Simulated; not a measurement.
# SiBr+ (singlet): one geometry, many settings

What do other methods and options give for SiBr+ (singlet) at this geometry, and how long do they take?

The runs use an electronic-structure code, Gaussian basis; the settings change from run to run.

16 further runs of the same task are left out: 2 for a known fault of the program, 6 that didn't finish, 8 set aside as unsound or not needed.

## (1) The system

The geometry is a PBE0/def2-TZVP stationary point (not a proven minimum) of the parent state, kept for this charge and spin. No spin-orbit coupling is included. The filled d shell of Br may be among the frozen orbitals whatever the setting's name suggests; the logs give the count.

2 atoms, charge 1, spin multiplicity 1.

Atoms are counted from 1 here; the program's logs count them from 0.

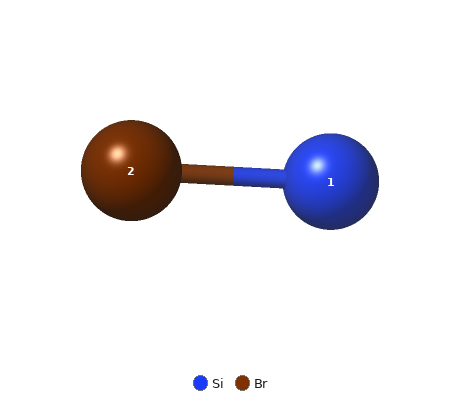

The structure; silicon blue, bromine brown; atoms are numbered from 1 in the order of the file.

Geometry (Å):

```
Si    0.0000    0.0000    0.0000
Br    0.0000    0.0000    2.1439
```

## (2) CCSD on UHF/STO-3G

The input, in.yaml:

```yaml
crystal:
  periodic: [false, false, false]
  atoms:
    - {symbol: Si, position_ang: [0.000000, 0.000000, 0.000000]}
    - {symbol: Br, position_ang: [0.000000, 0.000000, 2.143900]}
basis:
  gaussian: {orbitals: STO-3G}
total_charge: 1
magnetization: {spin_polarized: true, initial_magnetization: 0}
correlation: {method: ccsd, electrons: all}
```

On the command line:

```
$ dft run in.yaml --threads 1 --pin off --events-out ev --progress --plain --max-ram 2393MiB
```

The program printed:

```text
Functional definition: HF
  name "HF"
  cite "Fock, Z. Phys. 61, 126 (1930) doi:10.1007/BF01340294"
  parent pbe
  exchange = exact_x
  correlation = 0
268 factors; integrals over basis functions are off by at most 1.3e-5 eV
mean field evaluation 1: about -77007.6152 eV, gradient 1.4e1 eV
mean field evaluation 2: about -77007.6210 eV, gradient 1.4e1 eV
mean field evaluation 4: about -77010.4818 eV, gradient 7.2e-1 eV
mean field evaluation 8: about -77010.4925 eV, gradient 2.3e-6 eV
mean field evaluation 16: about -77010.4529 eV, gradient 5.2e-1 eV
mean field evaluation 32: about -77006.8151 eV, gradient 4.1e-2 eV
mean field evaluation 64: about -77006.8411 eV, gradient 1.1e0 eV
mean field evaluation 96: about -77005.8319 eV, gradient 2.4e0 eV
mean field -77010.49247897 eV, -2830.0833990154 hartree, gradient 2.2e-6 eV, S^2 0.000000; 5 other end points of the search recorded, 0 dependent functions left out
reference -77010.49247897 eV, -2830.0833990154 hartree; 24, 24 occupied and 3, 3 virtual orbitals, 268 factors
second order -1.39584285 eV of doubles, -0.00000000 eV of singles
cycle   1  -1.48610341 eV  change   -9.0e-2 eV  update   1.1e-1
cycle   2  -1.66236878 eV  change   -1.8e-1 eV  update   3.7e-2
cycle   3  -1.72362671 eV  change   -6.1e-2 eV  update   2.3e-2
cycle   4  -1.72167295 eV  change    2.0e-3 eV  update   3.7e-3
cycle   5  -1.72218328 eV  change   -5.1e-4 eV  update   1.5e-3
cycle   6  -1.72138348 eV  change    8.0e-4 eV  update   2.8e-4
cycle   7  -1.72122849 eV  change    1.5e-4 eV  update   5.6e-5
cycle   8  -1.72123397 eV  change   -5.5e-6 eV  update   2.5e-5
Total energy: -77012.21371294 eV, -2830.1466531973 hartree
```

It took 0.93 s on 1 thread of Arm Neoverse V1, shared host.

From the report: ⟨S²⟩ of the determinant 0.000 (pure singlet: 0.00); correlation -1.7212 eV; T1 0.014; largest double amplitude 0.08.

## (3) MRCISD+Q(6,4)/cc-pVDZ

The input, in.yaml:

```yaml
crystal:
  periodic: [false, false, false]
  atoms:
    - {symbol: Si, position_ang: [0.000000, 0.000000, 0.000000]}
    - {symbol: Br, position_ang: [0.000000, 0.000000, 2.143900]}
basis:
  gaussian: {orbitals: cc-pVDZ}
total_charge: 1
correlation: {method: fic_mrcisd_q, electrons: outside_noble_gas, active_space: {window: {electrons: 6, orbitals: 4}}}
```

Launched as before.

The program printed (excerpt; [...] marks lines left out):

```text
Functional definition: HF
  name "HF"
  cite "Fock, Z. Phys. 61, 126 (1930) doi:10.1007/BF01340294"
  parent pbe
[...]
500 factors; integrals over basis functions are off by at most 8.9e-4 eV
[...]
mean field -77853.04823601 eV, -2861.0467519819 hartree, gradient 2.1e-6 eV, S^2 0.000000; 0 other end points of the search recorded, 0 dependent functions left out
reference -77853.04823601 eV, -2861.0467519819 hartree; 24, 24 occupied and 21, 21 virtual orbitals, 500 factors
state -77853.52310625 eV, -2861.0642031413 hartree
contracted CI cycle   1: correlation 0.00000000 eV, 0.0000000000 hartree, residual 1.60e1 eV
contracted CI cycle   2: correlation -4.37956777 eV, -0.1609461469 hartree, residual 2.75e0 eV
contracted CI cycle   3: correlation -4.56652823 eV, -0.1678168171 hartree, residual 1.03e0 eV
contracted CI cycle   4: correlation -4.59270303 eV, -0.1687787233 hartree, residual 3.34e-1 eV
contracted CI cycle   5: correlation -4.59562091 eV, -0.1688859533 hartree, residual 1.15e-1 eV
contracted CI cycle   6: correlation -4.59594579 eV, -0.1688978926 hartree, residual 3.90e-2 eV
contracted CI cycle   7: correlation -4.59598377 eV, -0.1688992884 hartree, residual 1.53e-2 eV
contracted CI cycle   8: correlation -4.59598944 eV, -0.1688994965 hartree, residual 5.55e-3 eV
contracted CI cycle   9: correlation -4.59599007 eV, -0.1688995199 hartree, residual 2.08e-3 eV
contracted CI cycle  10: correlation -4.59599015 eV, -0.1688995229 hartree, residual 7.30e-4 eV
state -77853.52310625 eV, -2861.0642031413 hartree; corrected -77858.57549686 eV, -2861.2498750718 hartree
WARN: 1 active orbitals are nearly empty or full. The corrections depend on them more than the energy does, and are more stable in an active space without them
Total energy: -77858.57549686 eV, -2861.2498750718 hartree
```

Run time: 2.5 s. Hardware: 1 thread of Arm Neoverse V1, shared host.

From the report: 8 determinants; active occupations 2.00, 2.00, 1.94, 0.06. The report marks this result as in doubt.

## (4) NEVPT4(SD)(2,5)/cc-pVDZ

Changes to in.yaml since step 3:

```diff
@@ -8,2 +8,2 @@
 total_charge: 1
-correlation: {method: fic_mrcisd_q, electrons: outside_noble_gas, active_space: {window: {electrons: 6, orbitals: 4}}}
+correlation: {method: fic_nevpt4_sd, electrons: outside_noble_gas, active_space: {window: {electrons: 2, orbitals: 5}}}
```

The command is unchanged.

The program printed:

```text
Functional definition: HF
  name "HF"
  cite "Fock, Z. Phys. 61, 126 (1930) doi:10.1007/BF01340294"
  parent pbe
  exchange = exact_x
  correlation = 0
500 factors; integrals over basis functions are off by at most 8.9e-4 eV
mean field evaluation 1: about -77850.8986 eV, gradient 2.3e1 eV
mean field evaluation 2: about -77850.9021 eV, gradient 2.3e1 eV
mean field evaluation 4: about -77853.0307 eV, gradient 1.4e0 eV
mean field evaluation 8: about -77853.0482 eV, gradient 3.1e-4 eV
mean field -77853.04823601 eV, -2861.0467519819 hartree, gradient 2.1e-6 eV, S^2 0.000000; 0 other end points of the search recorded, 0 dependent functions left out
reference -77853.04823601 eV, -2861.0467519819 hartree; 24, 24 occupied and 21, 21 virtual orbitals, 500 factors
state -77854.08931701 eV, -2861.0850110029 hartree
state -77854.08931701 eV, -2861.0850110029 hartree; corrected -77858.50829070 eV, -2861.2474052907 hartree
Total energy: -77858.50829070 eV, -2861.2474052907 hartree
```

Run time: 3.1 s. Hardware: 1 thread of Arm Neoverse V1, shared host.

From the report: 11 determinants; active occupations 1.90, 0.04, 0.04, 0.01, 0.00.

## (5) HF/6-31G*

The input, in.yaml:

```yaml
crystal:
  periodic: [false, false, false]
  atoms:
    - {symbol: Si, position_ang: [0.000000, 0.000000, 0.000000]}
    - {symbol: Br, position_ang: [0.000000, 0.000000, 2.143900]}
basis:
  gaussian: {orbitals: "6-31G*", point_charges: [{charge: -1.00, position_ang: [3.411, -0.412, -0.986]}]}
total_charge: 1
magnetization: {spin_polarized: false}
hamiltonian: {xc: hf}
output: {orbitals: {seedname: orbitals}}
```

The command is unchanged.

The program printed:

```text
Functional definition: HF
  name "HF"
  cite "Fock, Z. Phys. 61, 126 (1930) doi:10.1007/BF01340294"
  parent pbe
  exchange = exact_x
  correlation = 0
498 factors; integrals over basis functions are off by at most 5.7e-4 eV
mean field evaluation 1: about -77846.6194 eV, gradient 2.6e1 eV
mean field evaluation 2: about -77846.6338 eV, gradient 2.6e1 eV
mean field evaluation 4: about -77848.9593 eV, gradient 1.8e0 eV
mean field evaluation 8: about -77848.9863 eV, gradient 5.6e-4 eV
mean field -77848.98627596 eV, -2860.8974777034 hartree, gradient 8.5e-6 eV, S^2 0.000000; 0 other end points of the search recorded, 0 dependent functions left out
reference -77848.98627596 eV, -2860.8974777034 hartree; 24, 24 occupied and 30, 30 virtual orbitals, 498 factors
Total energy: -77848.98627596 eV, -2860.8974777034 hartree
```

Run time: 0.54 s. Hardware: 1 thread of Arm Neoverse V1, shared host.

## (6) BCCD on RHF/def2-SVP

The input, in.yaml:

```yaml
crystal:
  periodic: [false, false, false]
  atoms:
    - {symbol: Si, position_ang: [0.000000, 0.000000, 0.000000]}
    - {symbol: Br, position_ang: [0.000000, 0.000000, 2.143900]}
basis:
  gaussian: {orbitals: def2-SVP}
total_charge: 1
magnetization: {spin_polarized: false}
hamiltonian: {pseudopotentials: {relativity: none}}
correlation: {method: bccd, electrons: valence}
output: {forces: true}
```

Launched as before.

The program printed (excerpt; [...] marks lines left out):

```text
Functional definition: HF
  name "HF"
  cite "Fock, Z. Phys. 61, 126 (1930) doi:10.1007/BF01340294"
  parent pbe
[...]
469 factors; integrals over basis functions are off by at most 1.1e-3 eV
[...]
mean field -77842.69521344 eV, -2860.6662854200 hartree, gradient 2.8e-6 eV, S^2 0.000000; 0 other end points of the search recorded, 0 dependent functions left out
14 core orbitals not correlated: weight in the atoms' cores, before any rotation towards them, 1.000 or more for the frozen orbitals, at most 0.000 for the correlated occupied ones
reference -77842.69521344 eV, -2860.6662854200 hartree; 10, 10 occupied and 26, 26 virtual orbitals, 469 factors
second order -7.91715623 eV of doubles, -0.00000000 eV of singles
cycle   1  -8.00629748 eV  change   -8.9e-2 eV  update   9.0e-2
[...]
cycle  10  -8.29236927 eV  change    1.4e-5 eV  update   3.5e-6
[...]
Total energy: -77850.98758271 eV, -2860.9710243700 hartree
Atom 0 at     0.000000     0.000000     0.000000 Å, force    -0.000000     0.000000     0.608179 eV/Å
Atom 1 at     0.000000     0.000000     2.143900 Å, force     0.000000     0.000000    -0.608179 eV/Å
Dipole moment:     0.000000    -0.000000    -1.028865 e Å
```

It took 1.9 s on 1 thread of Arm Neoverse V1, shared host.

From the report: correlation -8.2924 eV; largest double amplitude 0.07.

## (7) CCSDT on RHF/STO-3G

The input, in.yaml:

```yaml
crystal:
  periodic: [false, false, false]
  atoms:
    - {symbol: Si, position_ang: [0.000000, 0.000000, 0.000000]}
    - {symbol: Br, position_ang: [0.000000, 0.000000, 2.143900]}
basis:
  gaussian: {orbitals: STO-3G}
total_charge: 1
magnetization: {spin_polarized: false}
hamiltonian: {pseudopotentials: {relativity: scalar}}
correlation: {method: ccsdt, electrons: outside_noble_gas}
```

The command is unchanged.

The program printed (excerpt; [...] marks lines left out):

```text
Functional definition: HF
  name "HF"
  cite "Fock, Z. Phys. 61, 126 (1930) doi:10.1007/BF01340294"
  parent pbe
[...]
358 factors; integrals over basis functions are off by at most 4.5e-8 eV
[...]
mean field -77687.44226794 eV, -2854.9608449070 hartree, gradient 3.5e-6 eV, S^2 0.000000; 0 other end points of the search recorded, 0 dependent functions left out
19 core orbitals not correlated: weight in the atoms' cores, before any rotation towards them, 1.000 or more for the frozen orbitals, at most 0.000 for the correlated occupied ones
reference -77687.44226794 eV, -2854.9608449070 hartree; 5, 5 occupied and 3, 3 virtual orbitals, 358 factors
second order -1.29773654 eV of doubles, -0.00000000 eV of singles
cycle   1  -1.40019726 eV  change   -1.0e-1 eV  update   1.3e-1
[...]
cycle  12  -1.80614152 eV  change   -1.4e-7 eV  update   4.6e-7
Total energy: -77689.24840946 eV, -2855.0272193837 hartree
Relativity: scalar
```

Wall time 0.3 s (1 thread of Arm Neoverse V1, shared host).

From the report: correlation -1.8061 eV; T1 0.032; largest double amplitude 0.08.

## (8) CISDTQ/STO-3G

The input, in.yaml:

```yaml
crystal:
  periodic: [false, false, false]
  atoms:
    - {symbol: Si, position_ang: [0.000000, 0.000000, 0.000000]}
    - {symbol: Br, position_ang: [0.000000, 0.000000, 2.143900]}
basis:
  gaussian: {orbitals: STO-3G}
total_charge: 1
correlation: {active_space: {ras: {orbitals: [5, 0, 3], electrons: 10, max_holes: 4, max_particles: 4}, fixed_orbitals: true}}
```

The command is unchanged.

The program printed:

```text
Functional definition: HF
  name "HF"
  cite "Fock, Z. Phys. 61, 126 (1930) doi:10.1007/BF01340294"
  parent pbe
  exchange = exact_x
  correlation = 0
268 factors; integrals over basis functions are off by at most 1.3e-5 eV
mean field evaluation 1: about -77007.6152 eV, gradient 1.9e1 eV
mean field evaluation 2: about -77007.6210 eV, gradient 1.9e1 eV
mean field evaluation 4: about -77010.4818 eV, gradient 1.0e0 eV
mean field evaluation 8: about -77010.4925 eV, gradient 6.5e-3 eV
mean field -77010.49247897 eV, -2830.0833990154 hartree, gradient 1.6e-6 eV, S^2 0.000000; 0 other end points of the search recorded, 0 dependent functions left out
reference -77010.49247897 eV, -2830.0833990154 hartree; 24, 24 occupied and 3, 3 virtual orbitals, 268 factors
state -77012.31513876 eV, -2830.1503805274 hartree
Total energy: -77012.31513876 eV, -2830.1503805274 hartree
```

Wall time 0.18 s (1 thread of Arm Neoverse V1, shared host).

From the report: 620 determinants.

## (9) CCSDT on UHF/def2-mTZVP

The input, in.yaml:

```yaml
crystal:
  periodic: [false, false, false]
  atoms:
    - {symbol: Si, position_ang: [0.000000, 0.000000, 0.000000]}
    - {symbol: Br, position_ang: [0.000000, 0.000000, 2.143900]}
basis:
  gaussian: {orbitals: def2-mTZVP}
total_charge: 1
magnetization: {spin_polarized: true, initial_magnetization: 0}
correlation: {method: ccsdt, electrons: outside_noble_gas}
```

Launched as before.

The program printed (excerpt; [...] marks lines left out):

```text
Functional definition: HF
  name "HF"
  cite "Fock, Z. Phys. 61, 126 (1930) doi:10.1007/BF01340294"
  parent pbe
[...]
820 factors; integrals over basis functions are off by at most 1.5e-7 eV
[...]
mean field -77853.74830861 eV, -2861.0724791753 hartree, gradient 2.3e-6 eV, S^2 0.000000; 2 other end points of the search recorded, 0 dependent functions left out
19 core orbitals not correlated: weight in the atoms' cores, before any rotation towards them, 1.000 or more for the frozen orbitals, at most 0.000 for the correlated occupied ones
reference -77853.74830861 eV, -2861.0724791753 hartree; 5, 5 occupied and 34, 34 virtual orbitals, 820 factors
second order -5.07743015 eV of doubles, -0.00000000 eV of singles
cycle   1  -5.43668797 eV  change   -3.6e-1 eV  update   1.0e-1
[...]
cycle  14  -5.94905930 eV  change   -4.7e-7 eV  update   4.3e-7
Total energy: -77859.69736790 eV, -2861.2911030721 hartree
```

It took 11 s on 1 thread of Arm Neoverse V1, shared host.

From the report: ⟨S²⟩ of the determinant 0.000 (pure singlet: 0.00); correlation -5.9491 eV; T1 0.025; largest double amplitude 0.07.

## (10) CCSDT(Q) on UHF/def2-SVP

The input, in.yaml:

```yaml
crystal:
  periodic: [false, false, false]
  atoms:
    - {symbol: Si, position_ang: [0.000000, 0.000000, 0.000000]}
    - {symbol: Br, position_ang: [0.000000, 0.000000, 2.143900]}
basis:
  gaussian: {orbitals: def2-SVP}
total_charge: 1
magnetization: {spin_polarized: true, initial_magnetization: 0}
correlation: {method: ccsdt_q, electrons: outside_noble_gas}
```

Same command.

The program printed (excerpt; [...] marks lines left out):

```text
Functional definition: HF
  name "HF"
  cite "Fock, Z. Phys. 61, 126 (1930) doi:10.1007/BF01340294"
  parent pbe
[...]
732 factors; integrals over basis functions are off by at most 1.9e-7 eV
[...]
mean field -77842.69526207 eV, -2860.6662872071 hartree, gradient 5.3e-6 eV, S^2 0.000000; 4 other end points of the search recorded, 0 dependent functions left out
19 core orbitals not correlated: weight in the atoms' cores, before any rotation towards them, 1.000 or more for the frozen orbitals, at most 0.000 for the correlated occupied ones
reference -77842.69526207 eV, -2860.6662872071 hartree; 5, 5 occupied and 26, 26 virtual orbitals, 732 factors
second order -4.90605238 eV of doubles, -0.00000000 eV of singles
cycle   1  -5.29448153 eV  change   -3.9e-1 eV  update   1.0e-1
[...]
cycle  14  -5.79959969 eV  change   -4.4e-7 eV  update   4.7e-7
perturbative correction -0.01807084 eV, -0.0006640910 hartree
Total energy: -77848.51293260 eV, -2860.8800826557 hartree
```

Wall time 9.5 s (1 thread of Arm Neoverse V1, shared host).

From the report: ⟨S²⟩ of the determinant 0.000 (pure singlet: 0.00); correlation -5.8177 eV; T1 0.025; largest double amplitude 0.07.

## (11) The runs in one table

 † marks a result that the program doubts.

```csv
level,correlated,functions,energy (eV),time
CCSD on UHF/STO-3G,all,27,-77012.2137,0.93 s
"MRCISD+Q(6,4)/cc-pVDZ †",outside noble gas,45,-77858.5755,2.5 s
"NEVPT4(SD)(2,5)/cc-pVDZ",outside noble gas,45,-77858.5083,3.1 s
HF/6-31G* (beside a point charge),,54,-77848.9863,0.54 s
BCCD on RHF/def2-SVP,valence,50,-77850.9876,1.9 s
CCSDT on RHF/STO-3G (relativity set),outside noble gas,27,-77689.2484,0.3 s
CISDTQ/STO-3G,outside noble gas,27,-77012.3151,0.18 s
CCSDT on UHF/def2-mTZVP,outside noble gas,58,-77859.6974,11 s
CCSDT(Q) on UHF/def2-SVP,outside noble gas,50,-77848.5129,9.5 s
```

## (12) Results

| quantity | value |
| --- | --- |
| runs | 9 |
| quickest | CISDTQ/STO-3G, 0.18 s |
| slowest | CCSDT on UHF/def2-mTZVP, 11 s |

What this shows: Total energies in different bases, with other cores or another treatment of relativity can't be set against each other. CCSDT on UHF/def2-mTZVP took 58 times as long as CISDTQ/STO-3G; the jobs differ in more than the method.
